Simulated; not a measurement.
# W: geometry relaxation (part 1 of 2)

- system: W (slab, 3 atoms in the cell)
- method: DFT LDA, scalar-relativistic, plane waves, PAW, no spin polarisation

The structure derives from an entry of the Crystallography Open Database. The input holds or restrains some coordinates. Forces given for the steps count only the free coordinates.

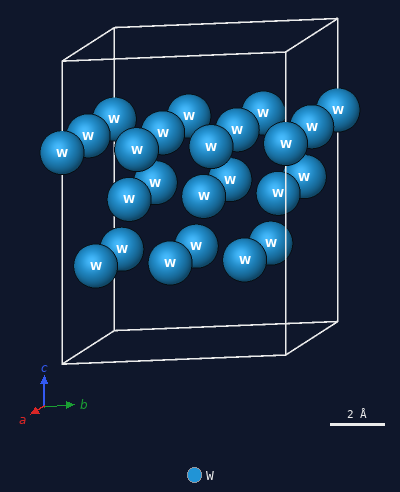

Fig. 1: The starting structure (spheres-only view of the 2 × 3 repeat of the cell, with the vacuum cut short, seen slightly off an axis). An atom can appear more than once, as a periodic image.

## The input
```yaml
crystal:
  lattice:
    - [2.8090103839, 0.0, 0.0]
    - [-1.404505192, 2.432674352, 0.0]
    - [0.0, 0.0, 18.5870947485]
  atoms:
    - { symbol: W, position: [0.6666666667, 0.3333333333, 0.3766053864] }
    - { symbol: W, position: [0.3333333333, 0.6666666667, 0.5] }
    - { symbol: W, position: [0.0, 0.0, 0.6233946136] }
basis:
  ecutwfc: 420
kpoints:
  mp_grid: { grid: [12, 12, 1] }
hamiltonian:
  xc: lda
scf:
  occupations: { method: gaussian, width: 0.1 }
output:
  forces: true
  eigenvalues: true
  write_density: true
  write_potential: true
  elf: true
  volumetric_format: npy
relax:
  adjacent_minimum: "off"
  f_tol: 0.03
  max_steps: 50
  constraints: [{ sites: [0] }]
efield:
  axis: 3
  dipole_correction: true
  ramp_width: 0.04
```

Machine: 1 thread of Intel Xeon @ 2.50GHz (Skylake/Cascade Lake), 32 GiB of memory available, shared host.

Command:
```bash
dft run input.yaml --threads 1 --pin off --max-ram 3072MiB --backend cpu --events-out ev --progress --plain --runs-dir out
```

## What the program printed
```
Engine: dft, x86_64-unknown-linux-gnu
Pseudopotentials: kind: paw
Pseudopotential: W, paw, valence charge 14, recommended cutoff 420 eV (normal), W.paw
Functional definition: SPW92
  exchange = slater_x
  correlation = pw_c
Crystal: 3 atoms, lattice volume = 127.013 Å³
Basis set: ecut = 420 eV, 2523 PW (Γ)
Bands: 26, of which v1, the nominal top of the filled ones, is band 21 counted from 1 (20 counted from 0)
Symmetry: 6 space group operations
k-points: 19 of 144 (time reversal used)
Non-local potential: W, projectors of the file, l = 0: 3, l = 1: 2, l = 2: 2, l = 3: 1
PAW form: soft (Blöchl's): semilocal exchange-correlation on the pseudo side does not see the compensation charge
PAW frozen core: W, regenerated for the run's functional, and the local potential with it (the file was generated under x = pbe(κ = 0.804, μ = 0.2195149727645171), c = pbe(β = 0.06672455060314922))
PAW one-centre angular grid: W, 590 points (default); XC on 64 Gauss nodes
Initial density: superposition of atomic densities (neutral atoms: chi_scale 0, normalization atom), corrected by the library's trained network
Initial wavefunctions: pseudopotential atomic-orbital guess
Functional: x = slater, c = lda
SCF iter   1: F=—  HF=-30385.614980 eV  |F-HF|=—  |Δ(HF+E_count)|=         —  Δρ=1.65e-2  dr2=3.17e0  ethr=1.77e-3  p=0.000 e·Å  D=9.82e-14 V/Å  ΔV_dip=-0.00 eV  dr2_dipole=2.94e-7  V_vac-E_F(+/−)=5.74/5.74 eV  ⟨swp⟩=7.3  Hψ=2531  notcnv=0
efield: sawtooth ramp at fractional position 0.9800 (placed from the atoms, in the widest stretch of the axis that holds none; the zero of the levels goes with the place), width 0.0400; the density the first Hamiltonian is built on has a dipole p = 0.000 e·Å; the dipole correction subtracts the counter field D = 9.82e-14 V/Å, which shifts the + side's vacuum level by -0.00 eV against the − side's; the planar-averaged density in the ramp window peaks in size at 9.1e-5 e/Å³
preconditioner: auto → LDOS  [metal: Δε(μ)=0.080 eV  Ē_g=4.368 eV  σ=0.100 eV  W_gap=0.39  n_scr=12 (ndim 8)  ℏωp=14.0 eV  f_vac=0.536  D(μ)=3.58/eV (n_scr^D=12)  β→1.0]
SCF iter   2: F=—  HF=-30385.492348 eV  |F-HF|=—  |Δ(HF+E_count)|=   1.23e-1  Δρ=7.62e-3  dr2=5.80e-1  ethr=1.77e-3  p=-0.000 e·Å  D=-9.85e-5 V/Å  ΔV_dip=0.00 eV  dr2_dipole=5.45e-7  V_vac-E_F(+/−)=4.91/4.91 eV  ⟨swp⟩=2.6  Hψ=846  notcnv=0  defer=7
SCF iter   3: F=—  HF=-30385.449080 eV  |F-HF|=—  |Δ(HF+E_count)|=   4.33e-2  Δρ=1.37e-3  dr2=7.55e-3  ethr=1.38e-3  p=0.000 e·Å  D=1.05e-4 V/Å  ΔV_dip=-0.00 eV  dr2_dipole=1.37e-6  V_vac-E_F(+/−)=5.21/5.22 eV  ⟨swp⟩=2.1  Hψ=634  notcnv=0  defer=7
SCF iter   4: F=—  HF=-30385.449116 eV  |F-HF|=—  |Δ(HF+E_count)|=   3.62e-5  Δρ=3.98e-4  dr2=2.13e-4  ethr=1.80e-5  p=-0.000 e·Å  D=-1.09e-4 V/Å  ΔV_dip=0.00 eV  dr2_dipole=1.90e-6  V_vac-E_F(+/−)=5.18/5.18 eV  ⟨swp⟩=2.6  Hψ=798  notcnv=0  defer=7
SCF iter   5: F=—  HF=-30385.449164 eV  |F-HF|=—  |Δ(HF+E_count)|=   4.85e-5  Δρ=1.21e-4  dr2=2.67e-5  ethr=5.07e-7  p=0.000 e·Å  D=5.98e-5 V/Å  ΔV_dip=-0.00 eV  dr2_dipole=9.22e-7  V_vac-E_F(+/−)=5.18/5.18 eV  ⟨swp⟩=2.5  Hψ=841  notcnv=0  defer=7
SCF iter   6: F=-30385.449166 eV  HF=-30385.449167 eV  |F-HF|=1.33e-6  |Δ(HF+E_count)|=   2.94e-6  Δρ=3.58e-5  dr2=2.88e-6  ethr=5.36e-8  p=-0.000 e·Å  D=-4.55e-5 V/Å  ΔV_dip=0.00 eV  dr2_dipole=2.79e-7  V_vac-E_F(+/−)=5.18/5.18 eV  ⟨swp⟩=19.3  Hψ=5390  notcnv=0
SCF 1 converged in 6 iterations: F = -30385.449166 eV  dr2 = 2.88e-6
  Residual-converged pass: ⟨swp⟩=1.0  Hψ=570  notcnv=0  max |occ|·‖R‖ = 7.0e-9 eV (tolerance 1.0e-8 eV)  dr2=2.88e-6  dr2_onsite=2.12e-8  max |Δocc| = 1.7e-10
  greatest PAW one-centre occupation: 1.000 electrons in one spin orbital (limit 2), on the W atom at site 0 (counted from 0), in its partial waves of l = 0
relax step   1: F+E_penalty+E_count = -30385.44916601 eV  Δ(F+E_penalty+E_count) = +0.000e0 eV  max|allowed force component| = 1.290e-1 eV/Å  Δτ_max = 0.0000 Å  (6 SCF iters, dr2 threshold 2.25e-5 eV, accepted)
Initial density: handed on by an earlier stage of this run
Initial wavefunctions: those handed on with the density
iter 1 solved again at ethr=1.04e-3 eV; its pass at ethr=3.10e-3 eV (dr2=4.37e-1 eV) is discarded
SCF iter   1: F=—  HF=-30385.468828 eV  |F-HF|=—  |Δ(HF+E_count)|=         —  Δρ=7.13e-3  dr2=5.56e-1  ethr=1.04e-3  p=-0.000 e·Å  D=-4.56e-5 V/Å  ΔV_dip=0.00 eV  dr2_dipole=1.34e-1  V_vac-E_F(+/−)=5.12/5.12 eV  ⟨swp⟩=1.3  Hψ=1967  notcnv=0  defer=5
efield: sawtooth ramp at fractional position 0.9800 (handed on by an earlier solve), width 0.0400; the density the first Hamiltonian is built on has a dipole p = -0.000 e·Å; the dipole correction subtracts the counter field D = -4.56e-5 V/Å, which shifts the + side's vacuum level by +0.00 eV against the − side's; the planar-averaged density in the ramp window peaks in size at 5.4e-6 e/Å³
preconditioner: auto → LDOS  [metal: Δε(μ)=0.022 eV  Ē_g=4.244 eV  σ=0.100 eV  W_gap=0.12  n_scr=12 (ndim 8)  ℏωp=14.0 eV  f_vac=0.528  D(μ)=4.95/eV (n_scr^D=32)  β→1.0]
SCF iter   2: F=—  HF=-30385.448106 eV  |F-HF|=—  |Δ(HF+E_count)|=   2.07e-2  Δρ=3.31e-3  dr2=4.14e-2  ethr=1.04e-3  p=-0.002 e·Å  D=-2.99e-3 V/Å  ΔV_dip=0.06 eV  dr2_dipole=3.13e-3  V_vac-E_F(+/−)=5.25/5.19 eV  ⟨swp⟩=2.3  Hψ=654  notcnv=0  defer=5
SCF iter   3: F=—  HF=-30385.445688 eV  |F-HF|=—  |Δ(HF+E_count)|=   2.42e-3  Δρ=2.21e-3  dr2=2.95e-2  ethr=9.86e-5  p=-0.000 e·Å  D=-7.84e-5 V/Å  ΔV_dip=0.00 eV  dr2_dipole=1.62e-3  V_vac-E_F(+/−)=5.19/5.19 eV  ⟨swp⟩=3.0  Hψ=1000  notcnv=0  defer=5
SCF iter   4: F=—  HF=-30385.441318 eV  |F-HF|=—  |Δ(HF+E_count)|=   4.37e-3  Δρ=3.36e-4  dr2=2.84e-4  ethr=7.02e-5  p=-0.001 e·Å  D=-1.18e-3 V/Å  ΔV_dip=0.02 eV  dr2_dipole=6.67e-6  V_vac-E_F(+/−)=5.23/5.21 eV  ⟨swp⟩=2.1  Hψ=704  notcnv=0  defer=5
SCF iter   5: F=—  HF=-30385.441337 eV  |F-HF|=—  |Δ(HF+E_count)|=   1.92e-5  Δρ=1.02e-4  dr2=3.65e-5  ethr=6.77e-7  p=-0.000 e·Å  D=-4.87e-4 V/Å  ΔV_dip=0.01 eV  dr2_dipole=2.72e-7  V_vac-E_F(+/−)=5.23/5.22 eV  ⟨swp⟩=3.2  Hψ=957  notcnv=0  defer=7
SCF iter   6: F=—  HF=-30385.441335 eV  |F-HF|=—  |Δ(HF+E_count)|=   2.04e-6  Δρ=2.82e-5  dr2=6.97e-6  ethr=8.70e-8  p=-0.000 e·Å  D=-3.66e-4 V/Å  ΔV_dip=0.01 eV  dr2_dipole=1.85e-6  V_vac-E_F(+/−)=5.23/5.23 eV  ⟨swp⟩=2.3  Hψ=748  notcnv=0  defer=7
SCF iter   7: F=-30385.441335 eV  HF=-30385.441335 eV  |F-HF|=3.19e-7  |Δ(HF+E_count)|=   2.09e-7  Δρ=1.45e-5  dr2=4.11e-7  ethr=2.48e-9  p=-0.000 e·Å  D=-1.84e-4 V/Å  ΔV_dip=0.00 eV  dr2_dipole=4.48e-8  V_vac-E_F(+/−)=5.23/5.23 eV  ⟨swp⟩=15.6  Hψ=5080  notcnv=0
SCF 2 converged in 7 iterations: F = -30385.441335 eV  dr2 = 4.11e-7
  greatest PAW one-centre occupation: 1.000 electrons in one spin orbital (limit 2), on the W atom at site 2 (counted from 0), in its partial waves of l = 0
relax step   2: F+E_penalty+E_count = -30385.44133458 eV  Δ(F+E_penalty+E_count) = +7.831e-3 eV  max|allowed force component| = 2.803e-1 eV/Å  Δτ_max = 0.0933 Å  (7 SCF iters, dr2 threshold 1.04e-6 eV, rejected (line search))
iter 1 solved again at ethr=7.80e-4 eV; its pass at ethr=3.10e-3 eV (dr2=3.28e-1 eV) is discarded
SCF iter   1: F=—  HF=-30385.464481 eV  |F-HF|=—  |Δ(HF+E_count)|=         —  Δρ=4.96e-3  dr2=2.74e-1  ethr=7.80e-4  p=-0.000 e·Å  D=-1.84e-4 V/Å  ΔV_dip=0.00 eV  dr2_dipole=6.69e-2  V_vac-E_F(+/−)=5.28/5.28 eV  ⟨swp⟩=1.4  Hψ=1843  notcnv=0  defer=5
efield: sawtooth ramp at fractional position 0.9800 (handed on by an earlier solve), width 0.0400; the density the first Hamiltonian is built on has a dipole p = -0.000 e·Å; the dipole correction subtracts the counter field D = -1.84e-4 V/Å, which shifts the + side's vacuum level by +0.00 eV against the − side's; the planar-averaged density in the ramp window peaks in size at 4.9e-6 e/Å³
preconditioner: auto → LDOS  [metal: Δε(μ)=0.086 eV  Ē_g=4.309 eV  σ=0.100 eV  W_gap=0.41  n_scr=12 (ndim 8)  ℏωp=14.0 eV  f_vac=0.535  D(μ)=4.05/eV (n_scr^D=14)  β→1.0]
SCF iter   2: F=—  HF=-30385.454506 eV  |F-HF|=—  |Δ(HF+E_count)|=   9.98e-3  Δρ=2.15e-3  dr2=1.66e-2  ethr=6.53e-4  p=0.004 e·Å  D=5.84e-3 V/Å  ΔV_dip=-0.11 eV  dr2_dipole=1.00e-3  V_vac-E_F(+/−)=5.10/5.20 eV  ⟨swp⟩=2.1  Hψ=638  notcnv=0  defer=5
SCF iter   3: F=—  HF=-30385.451582 eV  |F-HF|=—  |Δ(HF+E_count)|=   2.92e-3  Δρ=8.94e-4  dr2=6.17e-3  ethr=3.95e-5  p=0.001 e·Å  D=8.16e-4 V/Å  ΔV_dip=-0.02 eV  dr2_dipole=8.22e-4  V_vac-E_F(+/−)=5.19/5.21 eV  ⟨swp⟩=3.4  Hψ=997  notcnv=0  defer=5
SCF iter   4: F=—  HF=-30385.450937 eV  |F-HF|=—  |Δ(HF+E_count)|=   6.45e-4  Δρ=2.91e-4  dr2=7.06e-4  ethr=1.47e-5  p=0.000 e·Å  D=6.71e-4 V/Å  ΔV_dip=-0.01 eV  dr2_dipole=8.61e-5  V_vac-E_F(+/−)=5.19/5.20 eV  ⟨swp⟩=1.9  Hψ=651  notcnv=0  defer=5
SCF iter   5: F=—  HF=-30385.450906 eV  |F-HF|=—  |Δ(HF+E_count)|=   3.07e-5  Δρ=6.64e-5  dr2=2.17e-5  ethr=1.68e-6  p=0.000 e·Å  D=2.70e-4 V/Å  ΔV_dip=-0.01 eV  dr2_dipole=4.25e-6  V_vac-E_F(+/−)=5.19/5.19 eV  ⟨swp⟩=2.1  Hψ=718  notcnv=0  defer=5
SCF iter   6: F=—  HF=-30385.450904 eV  |F-HF|=—  |Δ(HF+E_count)|=   2.16e-6  Δρ=2.16e-5  dr2=1.48e-6  ethr=5.18e-8  p=0.000 e·Å  D=1.64e-4 V/Å  ΔV_dip=-0.00 eV  dr2_dipole=1.40e-9  V_vac-E_F(+/−)=5.19/5.19 eV  ⟨swp⟩=2.5  Hψ=824  notcnv=0  defer=6
SCF iter   7: F=—  HF=-30385.450904 eV  |F-HF|=—  |Δ(HF+E_count)|=   7.19e-8  Δρ=6.58e-6  dr2=1.40e-7  ethr=3.52e-9  p=0.000 e·Å  D=3.75e-5 V/Å  ΔV_dip=-0.00 eV  dr2_dipole=2.64e-8  V_vac-E_F(+/−)=5.19/5.19 eV  ⟨swp⟩=2.7  Hψ=831  notcnv=0  defer=6
SCF iter   8: F=-30385.450904 eV  HF=-30385.450904 eV  |F-HF|=7.79e-9  |Δ(HF+E_count)|=   1.77e-9  Δρ=1.94e-6  dr2=1.40e-8  ethr=2.38e-10  p=0.000 e·Å  D=2.14e-5 V/Å  ΔV_dip=-0.00 eV  dr2_dipole=6.19e-12  V_vac-E_F(+/−)=5.19/5.19 eV  ⟨swp⟩=15.0  Hψ=4297  notcnv=0
SCF 3 converged in 8 iterations: F = -30385.450904 eV  dr2 = 1.40e-8
relax step   3: F+E_penalty+E_count = -30385.45090368 eV  Δ(F+E_penalty+E_count) = -1.738e-3 eV  max|allowed force component| = 1.267e-3 eV/Å  Δτ_max = 0.0273 Å  (8 SCF iters, accepted)
```

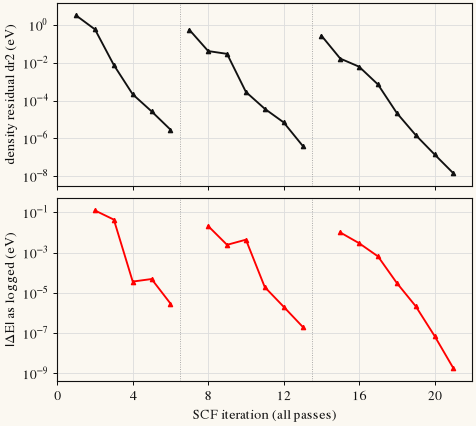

Fig. 2: Convergence of the self-consistent field: density residual dr2 and size of the energy change against the SCF iteration. The dotted lines part the SCF passes of the relaxation: geometry steps, rejected trials and re-solves on a re-selected basis. The passes take 6, 7 and 8 iterations.

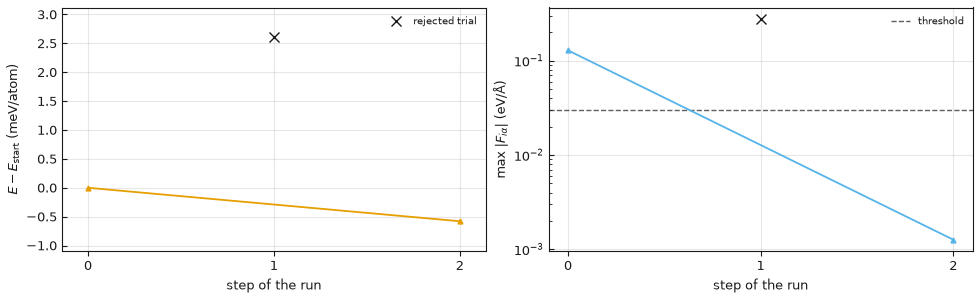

Fig. 3: Progress of the restrained relaxation, step by step (the first geometry is step 0 here and step 1 in the log).

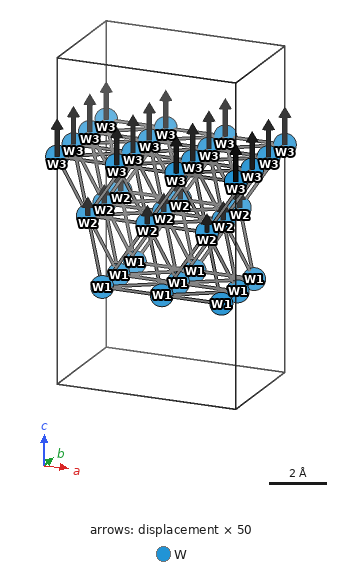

Fig. 4: The starting structure with the displacements as black arrows, magnified 50 times (ball-and-stick view of the 3 × 3 repeat of the cell, with the vacuum cut short, seen slightly off an axis). The atom that moves furthest is W3 (0.027 Å). The lattice vectors keep their values. Among the contacts that change: W1–W2 2.809 → 2.820 Å. After 2 geometry steps the energy has fallen by 0.6 meV per atom. Largest force component: 0.13 eV/Å at the start, 0.0013 eV/Å at the end. The line search rejected the trial step at point 1 (counted from 0) and went back. (Atoms are counted from 1 in the order of the input.)

The LDA relaxation behind this (3 atoms in its input) took 21 s of wall time on one thread of Intel Xeon Platinum 8175M (Skylake/Cascade Lake). The machine was shared, so the time is rough. The program was a development build.
